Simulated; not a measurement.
# The substitutional impurity Ru_Al in AlN (P6_3mc) at charge +2, part 2 of 2

How does the lattice of AlN (P6_3mc) respond to Ru_Al at charge +2, and which states lie at the filling edge? The model is a cell of 72 host atoms with 1 Al taken out and 1 Ru put in.

Plane-wave PAW DFT, r2SCAN; relaxation and single points of a defect supercell at fixed charge in a uniform background.

So far: The starting structure; Geometry, r2SCAN.

### 2. Geometry, r2SCAN (continued)

Level of this step: plane-wave PAW DFT, r2SCAN; relaxation of all atoms of a defect supercell at fixed charge in a uniform background; PAW set soft_1.

The steps of the relaxation:

| step | energy less that of the first step (eV) | largest force component (eV/Å) |
| --- | --- | --- |
| 1 | 0.0000 | 2.4134 |
| 2 | -2.2433 | 1.0236 |
| 3 | -2.8790 | 0.8372 |
| 4 | -2.9152 | 0.3538 |
| 5 | -2.9337 | 0.0724 |
| 6 | -2.9343 | 0.0301 |
| 7 | -2.9344 | 0.0029 |

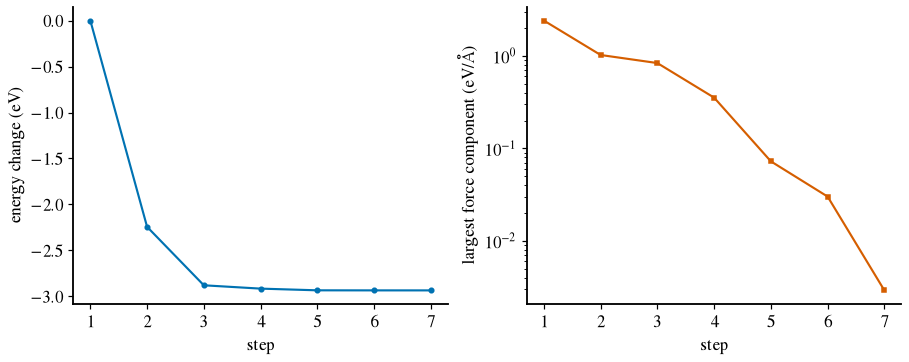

Energy and largest force along the relaxation.

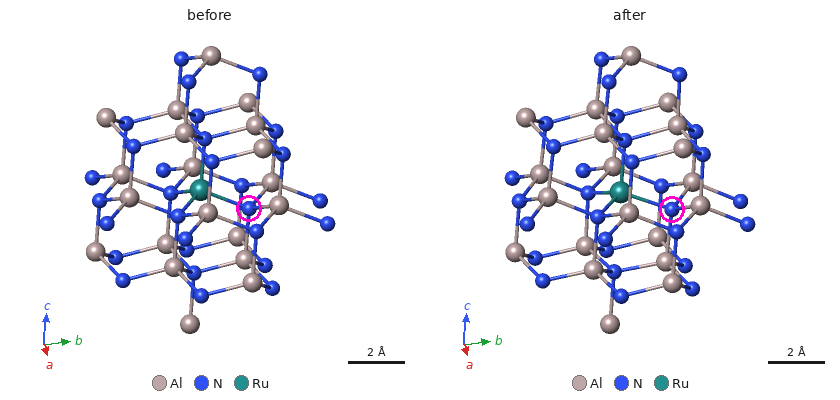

Before and after: the atoms that start within 5 Å of the centre. N43, which moves most, is ringed if it is among them.

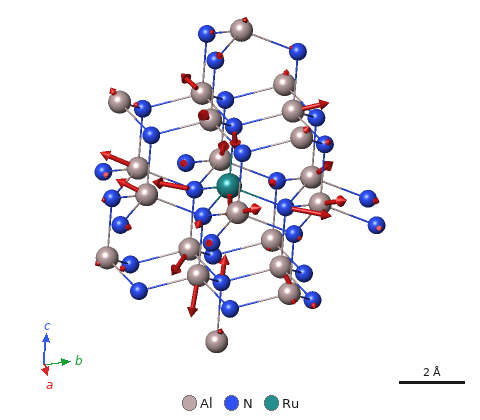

Displacements in the relaxation from the typed sites near the centre, exaggerated, the mean shift taken out; the longest in the cell stands for 0.11 Å.

The atoms that moved most (Å, from the sites as typed, ahead of the random displacement, the mean shift of all atoms taken out):

| atom | dx | dy | dz | length |
| --- | --- | --- | --- | --- |
| N43 | 0.044 | 0.097 | -0.003 | 0.107 |
| N11 | -0.062 | -0.087 | -0.004 | 0.106 |
| Al33 | 0.016 | -0.009 | -0.082 | 0.084 |
| Al66 | 0.063 | 0.045 | 0.027 | 0.082 |
| Al2 | -0.007 | -0.077 | 0.026 | 0.082 |
| Ru34 | -0.020 | 0.012 | -0.076 | 0.079 |
| Al9 | -0.027 | -0.028 | -0.061 | 0.073 |
| Al41 | 0.011 | 0.037 | -0.061 | 0.072 |

The largest force component ends at 0.0029 eV/Å, within the tolerance of 0.02 eV/Å. The energy fell by 2.93 eV, counted from the randomly displaced start.

Neighbours of Ru34 at the end:

```
atom  distance (Å)
 N35         1.911
 N40         1.925
 N11         1.950
 N43         1.950
 N36         2.949
Al41         3.071
 Al9         3.072
Al33         3.098
Al42         3.142
Al10         3.142
```

### 3. Single point on the relaxed structure

The relaxed structure is kept and the sampling changed to a 2×2×2 shifted mesh. This run also reports how far each state near the gap is spread, and the spin density at the nuclei.

The sampling is now a 2×2×2 shifted mesh.

Contents of qp2_M3.point/input.yaml:

```yaml
crystal:
  checkpoint: "../qp2_M3.relax.run"
  host: checkpoint
total_charge: 2
basis:
  ecutwfc: 500
  xc_grid: 2
hamiltonian:
  xc: r2scan
  pseudopotentials: { kind: paw, paw: { folder: soft_1 } }
kpoints:
  mp_grid: { grid: [2, 2, 2], shift: [0.5, 0.5, 0.5] }
magnetization:
  spin_polarized: true
  initial_magnetization: 3
  spin_locking: { lock_magnetization: hard }
scf:
  occupations: { method: fermi_dirac, width: 0.01 }
  max_iter: 80
output:
  forces: true
  eigenvalues: true
  charged_corrections:
    epsilon: [4.49, 4.49, 4.72]
    static_epsilon: [8.15, 8.15, 9.65]
    defect_position: [0.444444, 0.555556, 0.499602]
  eigenstates: { localisation: true }
  populations: true
  efg: {}
checkpoint:
  read: "../qp2_M3.relax.run"
  write: "../qp2_M3.point.run"
  compress: false
  write_wavefunctions: false
  write_every: 100000
```

On the command line:

```
$ dft run input.yaml --threads 4 --pin off --max-ram 15073MiB --backend cpu --events-out ev --progress --plain --runs-dir out
```

Numbers of over 12 decimals in the logs are rounded to 6 here.

What it wrote:

```text
[...]
crystal.checkpoint: the structure is that of <dir>, a `relax` run, at its step 7: its result, under r2scan at a charge of 2 e; 72 atoms read, 1 with a starting moment; crystal.structure_sha256 for this input is
Ru: output.efg is read without spin–orbit coupling, which moves field gradients at and beside such atoms by some per cent and up to a factor of two; PAW files take it under magnetization.noncollinear and magnetization.spin_orbit
[...]
Crystal: 72 atoms, lattice volume = 748.907 Å³
Basis set: ecut = 500 eV, 18913 PW (Γ), exchange–correlation on 144×144×150 points (8 copies of the dense FFT grid, shifted against one another)
Bands: 223, of which v1, the nominal top of the filled ones, is band 150 counted from 1 (149 counted from 0)
Symmetry: 1 space group operations
[...]
k-points: 4 of 8 (time reversal used)
[...]
Stability of the state it starts from, as read at its close in the collinear treatment: not read, because the mixer in use, unlike msr1, does not test its closes by its own steps (another_mixer); its run was given moments
Starting moments: Σ|m| = 3 μB on 1 of 72 sites; this step starts from the density that it was given
[...]
SCF iter   9: F=-38786.355942 eV  HF=-38786.355942 eV  |F-HF|=7.94e-9  |Δ(HF+E_count)|=   1.36e-7  Δρ=2.04e-6 (↑1.64e-6 ↓2.04e-6)  dr2=4.60e-8  dr2_τ=8.64e-10  dr2_m=3.18e-9  M=3.000 μB ∫|m|=3.163 μB  ethr=3.34e-11  ⟨swp⟩=8.6  Hψ=6867  notcnv=0
SCF 1 converged in 9 iterations: F = -38786.355942 eV  dr2 = 4.60e-8
[...]
this state was not tested for a lower state beside it, because the mixer in use, unlike msr1, does not test its closes by its own steps (another_mixer; see scf.mixing.algorithm and scf.lower_state_search)
SCF converged after 9 iterations
Magnetization: 3.0000 μB (151.0000 up, 148.0000 down)
Absolute magnetization: 3.1659 μB (∫|ρ↑−ρ↓|, with the PAW one-centre terms)
[...]
Per-site moments (μB) at R_I (Å): [(2.356968982755081e-5, 0.775725), (0.00498364, 0.767401), (0.00222251, 0.769418), [... 69 left out ...]
Free energy (F): -38786.355942 eV
[...]
Internal energy: -38786.355942 eV  (E = F + TS)
E sigma→0 (E₀):  -38786.355942 eV
Fermi energy:    8.596084 (↑ 8.883333, ↓ 7.750175) eV
[...]
--- Forces (eV/Å), atoms counted from 1 ---
  atom   1  Al     0.03110200    -0.01641432    -0.02234628
  atom   2  Al     0.02857902     0.01608092     0.00557924
  [... 6 atoms left out ...]
  atom   9  Al     0.03352391    -0.01282448    -0.01772240
  [... 1 atom left out ...]
  atom  11  N     -0.03066831    -0.05218540    -0.01793997
  [... 1 atom left out ...]
  atom  13  Al     0.02086904    -0.00987279    -0.01313571
  [... 20 atoms left out ...]
  atom  34  Ru     0.01583898    -0.00776908     0.01967053
  atom  35  N      0.01225821    -0.01002959     0.01369950
  atom  36  N     -0.04103213     0.02711730     0.02650403
  atom  37  Al     0.02965227    -0.01837876    -0.02921974
  [... 2 atoms left out ...]
  atom  40  N     -0.03871671     0.01470077    -0.01385974
  [... 2 atoms left out ...]
  atom  43  N      0.02491924     0.05169562    -0.02758918
  [... 1 atom left out ...]
  atom  45  Al     0.01503674    -0.00993769    -0.01350766
  [... 27 atoms left out ...]
  max |Σ_I F_I| component: 1.19e-2 eV/Å
--- PAW observables at the nuclei: V_zz in 10²¹ V/m², potentials from the cell's mean, atoms counted from 1 ---
  [... 16 lines on atoms farther from the defect left out ...]
  atom   9  Al V_zz =    +2.830104   η = 0.4105   by run symmetry: allowed
            electrostatic potential = -1230.982306 V   contact ρ = 10108.206096 e/Å³   contact ρ_s (e/Å³): all electrons +0.080768, valence +0.074806
  [... 2 lines on atoms farther from the defect left out ...]
  atom  11  N  V_zz =    +2.729952   η = 0.4551   by run symmetry: allowed
[...]
atom  13  Al V_zz =    +2.430099   η = 0.3061   by run symmetry: allowed
[...]
atom  34  Ru V_zz =   -22.395225   η = 0.7329   by run symmetry: allowed
[...]
atom  35  N  V_zz =    +5.438541   η = 0.2125   by run symmetry: allowed
[...]
atom  36  N  V_zz =    +1.237924   η = 0.0858   by run symmetry: allowed
[...]
atom  37  Al V_zz =    +2.527598   η = 0.2525   by run symmetry: allowed
[...]
atom  40  N  V_zz =    +4.804340   η = 0.2135   by run symmetry: allowed
[...]
atom  43  N  V_zz =    +2.686031   η = 0.4610   by run symmetry: allowed
[...]
atom  45  Al V_zz =    +2.421251   η = 0.3084   by run symmetry: allowed
[...]
F Makov-Payne    = n/a  (the rows are of the electrons' constant alone; dft place-levels tells what screens the charge)
[...]
--- Band table (eV; the first three rows and the last of 8) ---
[...]
[... further k-points left out ...]
--- Löwdin populations: 72 sites ---
  site symbol       q [e]    m [muB]
     0     Al      1.8423    -0.0001
     1     Al      1.8597     0.0135
  [... 6 atoms left out ...]
     8     Al      1.8647     0.0070
  [... 1 atom left out ...]
    10      N      5.8925     0.2781
  [... 1 atom left out ...]
    12     Al      1.8601     0.0086
  [... 20 atoms left out ...]
    33     Ru     14.6061     1.8597
    34      N      5.8000     0.1448
    35      N      6.0513    -0.0079
    36     Al      1.8582     0.0071
  [... 2 atoms left out ...]
    39      N      5.8068     0.1516
  [... 2 atoms left out ...]
    42      N      5.8934     0.2797
  [... 1 atom left out ...]
    44     Al      1.8599     0.0086
  [... 27 atoms left out ...]
  spilling = 0.008023 (of n_electrons = 299.000000)
```

Wall time 2.9 min (4 threads of Arm Neoverse V1, shared host); peak memory 4.7 GiB; 11 min of CPU time.

Under r2SCAN at a 2×2×2 shifted mesh the largest force component on this structure is 0.05 eV/Å.

States next to the filling edge at the first k-point, on the run's own zero (eigenstates.tsv). The participation number counts the atoms that a state is spread over, of 72; bands count from 0.

```
spin  band  energy (eV)  occupation  participation  largest share on  share
down   142        6.612        1.00           33.4               N55   0.06
down   143        6.634        1.00           33.6               N39   0.06
down   144        6.733        1.00           42.7               N36   0.05
down   145        6.824        1.00           34.3               N23   0.06
down   146        6.872        1.00           36.8               N56   0.05
down   147        6.968        1.00           38.1               N20   0.04
down   148        8.554        0.00            2.9              Ru34   0.57
down   149        8.577        0.00            2.9              Ru34   0.57
down   150        9.694        0.00            4.0              Ru34   0.46
down   151        9.912        0.00            3.8              Ru34   0.48
down   152       10.068        0.00            4.0              Ru34   0.46
  up   145        6.780        1.00           33.8              Ru34   0.08
  up   146        6.821        1.00           33.3               N23   0.06
  up   147        6.875        1.00           32.1              Ru34   0.09
  up   148        7.031        1.00           19.8              Ru34   0.17
  up   149        7.073        1.00           16.2              Ru34   0.20
  up   150        8.411        1.00            4.5              Ru34   0.41
  up   151        9.115        0.00            4.4              Ru34   0.42
  up   152        9.477        0.00            4.3              Ru34   0.43
  up   153       13.154        0.00           58.8               N43   0.04
  up   154       13.182        0.00           65.0              Al18   0.03
  up   155       13.254        0.00           63.9              Al45   0.03
```

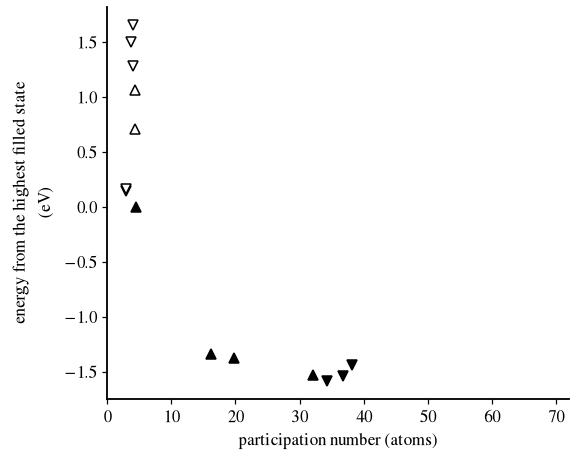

States next to the filling edge at the first k-point: energy against spread. Filled marks are occupied, open marks empty; triangles up and down are the spins.

Under r2SCAN at the first k-point of a 2×2×2 shifted mesh, the highest filled state is spin up, spread over 4 of 72 atoms, and the lowest empty one, 0.14 eV above it, is spin down, spread over 3 of 72 atoms.

Löwdin populations of the atoms near the centre, and their excess over far atoms of the same element, which can also hold differences between inequivalent host sites (the log counts sites from 0):

```csv
atom,distance from the centre (Å),electrons,excess
Ru34,0.08,14.606,-
N40,1.85,5.807,-0.249
N35,1.91,5.800,-0.255
N11,1.98,5.893,-0.163
N43,1.98,5.893,-0.162
N36,3.02,6.051,-0.004
Al37,3.12,1.858,0.012
Al13,3.13,1.860,0.014
```

The largest moments in the atoms' spheres: Ru34 1.36, N43 0.18, N11 0.18, N40 0.12, N35 0.12, N51 0.02 μB.

Isotropic hyperfine couplings from the contact spin densities (Fermi contact term with core polarisation, no dipolar part), the largest:

```csv
atom,isotope,distance from the centre (Å),contact spin density (e/Å³),A (MHz)
Ru34,101Ru,0.08,-5.38,61.2
Al26,27Al,3.15,0.188,10.8
Al58,27Al,3.15,0.187,10.7
N43,14N,1.98,0.512,8.2
N11,14N,1.98,0.508,8.1
Al2,27Al,3.18,0.133,7.7
Al66,27Al,3.18,0.132,7.6
Al45,27Al,3.13,0.108,6.2
Al13,27Al,3.13,0.107,6.1
Al33,27Al,3.14,0.104,6.0
```

From the caveats of place-levels on the r2SCAN run of this state at a 2×2×2 shifted mesh, each cut to its opening words:

- charge +2 (3 μB): it parts from the run that its charge is read beside by 2 carriers, of which the mean alone is read, by its potential at epsilon [4.49, 4.49, 4.72], taken for [...]
- charge +2 (3 μB): its displacements don't fall off away from the defect: farther atoms stand 0.011 Å off the host's places
- charge +2 (3 μB): its moments are held at its close (magnetization.spin_locking), by a field of 0.084 eV a Bohr magneton, and its energy and levels are of the state that this [...]
- charge +2 (3 μB): flagged: stability check not made

### 4. What came out

| Item | Value |
| --- | --- |
| charge | +2 |
| total moment | 3.00 μB, locked in the input |
| energy over the lowest state of this charge, uncorrected | 0.74 eV |
| energy gained in the first finished relaxation of this state as set up | 2.93 eV, from the randomly displaced start |
| largest displacement from the ideal sites | 0.11 Å |
| neighbours of Ru34 | N 1.91, N 1.92, N 1.95, N 1.95, N 2.95, Al 3.07, Al 3.07, Al 3.10 Å |
| correction by place-levels, image charge and alignment (r2SCAN) | 1.55 eV |
| move of Ru34 off its site | 0.08 Å |
| highest filled state at the first k-point | spin up, spread over 4 of 72 atoms |
| lowest empty state at the first k-point | 0.14 eV above it, spin down, spread over 3 of 72 atoms |
| largest moment in an atom's sphere | 1.36 μB on Ru34 |
| largest contact hyperfine coupling | 61 MHz (101Ru, Ru34) |

At charge +2 the cell relaxes by 2.93 eV from its start (a figure that depends in part on that start) in its first finished relaxation; after the last one (r2SCAN) atoms stand up to 0.11 Å from the ideal sites; at the first k-point the highest filled state is spread over 4 of 72 atoms and the lowest empty one lies 0.14 eV above it. place-levels (r2SCAN) holds charge +2 at 1 μB (lowest) and 3 μB (0.75 eV over the lowest), and puts (+2/+1) at 0.45 eV above the valence top, with a gap of 4.88 eV. Another run of this charge, with another spin or start, lies 0.74 eV lower under r2SCAN at a 2×2×2 shifted mesh, so this is not the ground state. The energy fell by 2.934 eV from the randomly displaced start; against the sites as typed, N43 ends farthest off, by 0.11 Å, once the mean shift is taken out. What this leaves open: r2SCAN makes the gap too small and tends to spread out bound carriers; spin–orbit coupling, which can matter with heavy atoms, is left out.

[Logs are printed without paths, hosts, clocks, repeated set-up lines and the standing remarks that a program may print on its own settings, such as how far it seeks lower states.]

[Hosts, paths, dates, database ids (printed as entryN), source tags and the programs' standing remarks are cut or masked in the printed files.]

[A defect's name tells the site on which it was built; relaxed atoms can leave that site.]

[For some hosts the program warned that the k-mesh of the response run may be too coarse for force constants and the static dielectric constant; such warnings are not shown here.]
